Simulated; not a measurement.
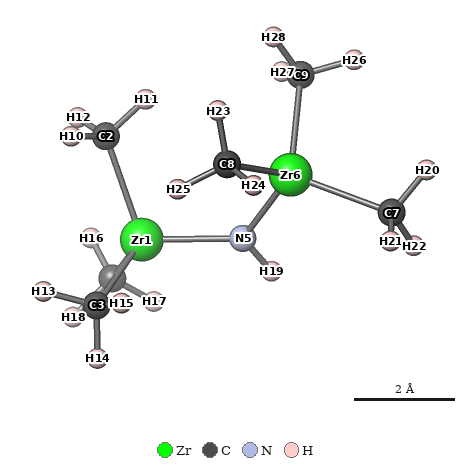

Fig. 1: The structure (ball-and-stick view, seen at a tilt; atoms are numbered from 1 in the order of the input). Sticks mark near contacts. Bond lengths as drawn: C–H 1.11 to 1.12 Å, C–Zr 2.23 Å, H–N 1.04 Å and N–Zr 2.04 Å.

**Single-point calculation, with input and output: C₆H₁₉NZr₂**

The run: single-point calculation of C₆H₁₉NZr₂ ([(Me)3Zr]2NH). Method and program: RKS r2SCAN-D4/def2-TZVP.

The geometry comes from this level: PBE-D4/def2-SVP.

### Input
```yaml
crystal:
  periodic: [false, false, false]
  atoms:
    - {symbol: Zr, position_ang: [-1.133644, 0.142749, -1.420734]}
    - {symbol: C, position_ang: [-2.227519, -1.100943, 0.068030]}
    - {symbol: C, position_ang: [-0.199295, -1.228625, -2.916267]}
    - {symbol: C, position_ang: [-2.483246, 1.541252, -2.512691]}
    - {symbol: N, position_ang: [0.344390, 1.122703, -0.406569]}
    - {symbol: Zr, position_ang: [1.266072, 0.364339, 1.253372]}
    - {symbol: C, position_ang: [3.240790, 1.341370, 1.602727]}
    - {symbol: C, position_ang: [1.503137, -1.828219, 0.937161]}
    - {symbol: C, position_ang: [-0.028649, 0.681677, 3.044248]}
    - {symbol: H, position_ang: [-2.128280, -2.175133, -0.214002]}
    - {symbol: H, position_ang: [-1.866306, -1.000285, 1.116115]}
    - {symbol: H, position_ang: [-3.314001, -0.851420, 0.068776]}
    - {symbol: H, position_ang: [-0.919538, -2.040788, -3.176553]}
    - {symbol: H, position_ang: [0.033176, -0.680742, -3.859656]}
    - {symbol: H, position_ang: [0.741930, -1.712322, -2.573144]}
    - {symbol: H, position_ang: [-3.496303, 1.560948, -2.048716]}
    - {symbol: H, position_ang: [-2.114844, 2.590613, -2.553257]}
    - {symbol: H, position_ang: [-2.605372, 1.192695, -3.565006]}
    - {symbol: H, position_ang: [0.635933, 2.058717, -0.739202]}
    - {symbol: H, position_ang: [3.440018, 1.417850, 2.697545]}
    - {symbol: H, position_ang: [4.068927, 0.746318, 1.152493]}
    - {symbol: H, position_ang: [3.304536, 2.371823, 1.184601]}
    - {symbol: H, position_ang: [1.072103, -2.381708, 1.803211]}
    - {symbol: H, position_ang: [2.586108, -2.086835, 0.877037]}
    - {symbol: H, position_ang: [1.017291, -2.223683, 0.017598]}
    - {symbol: H, position_ang: [0.542310, 1.237078, 3.825047]}
    - {symbol: H, position_ang: [-0.968115, 1.243447, 2.853425]}
    - {symbol: H, position_ang: [-0.311600, -0.302847, 3.484401]}
basis:
  gaussian: {orbitals: def2-TZVP, initial_orbitals: start.molden}
hamiltonian: {xc: r2scan, dispersion: d4}
scf: {omitted_lower_state_checks: [starts]}
output: {orbitals: {seedname: orbitals}}
```

Hardware: 4 threads of Arm Neoverse V2, 23 GiB of memory available, shared host.

Command:
```bash
dft run in.yaml --threads 4 --pin off --events-out ev --progress --plain --max-ram 6963MiB
```

### The program's output
```
Functional definition: r2SCAN
  name "r2SCAN"
  cite "Furness, Kaplan, Ning, Perdew & Sun, J. Phys. Chem. Lett. 11, 8208 (2020) doi:10.1021/acs.jpclett.0c02405"
  cite "Furness, Kaplan, Ning, Perdew & Sun, J. Phys. Chem. Lett. 11, 9248 (2020) doi:10.1021/acs.jpclett.0c03077"
  parent r2scan
  parameter k0 = 0.174
  parameter k1 = 0.065
  parameter a1 = 4.9479
  exchange = r2scan_x(k0 = k0, k1 = k1, a1 = a1)
  correlation = r2scan_c
these checks for a lower state are left out or cut short: starts
2713 factors; their error is unknown
mean field evaluation 1: about -10584.6219 eV, gradient 6.5e0 eV
mean field evaluation 2: about -10584.7216 eV, gradient 8.5e-2 eV
mean field evaluation 4: about -10584.6752 eV, gradient 5.1e-4 eV
mean field -10584.67522059 eV, -388.9796398062 hartree, gradient 2.3e-5 eV, S^2 0.000000; 0 other end points of the search recorded, 0 dependent functions left out
reference -10584.67524747 eV, -388.9796407940 hartree; 43, 43 occupied and 368, 368 virtual orbitals, 2713 factors
Total energy: -10584.88973321 eV, -388.9875229995 hartree
Checks for a lower state left out: starts
```

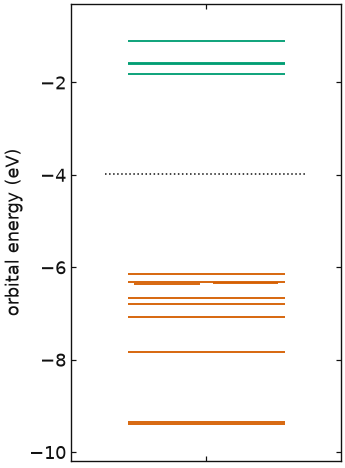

Fig. 2: Orbital energies near the frontier; the dotted line parts filled from empty levels, and levels within 0.02 eV of each other stand side by side. Highest filled −6.15 eV, lowest empty −1.83 eV, 4.32 eV apart.

### Summary

```csv
quantity,value
outcome,converged
total energy,−10584.8897 eV
mean-field energy,−10584.6752 eV
dispersion energy,−0.2145 eV
SCF solution under orbital rotations,stable
HOMO,−6.15 eV
LUMO,−1.83 eV
wall time,19 s (CPU time 73 s)
peak memory,1 GiB
```
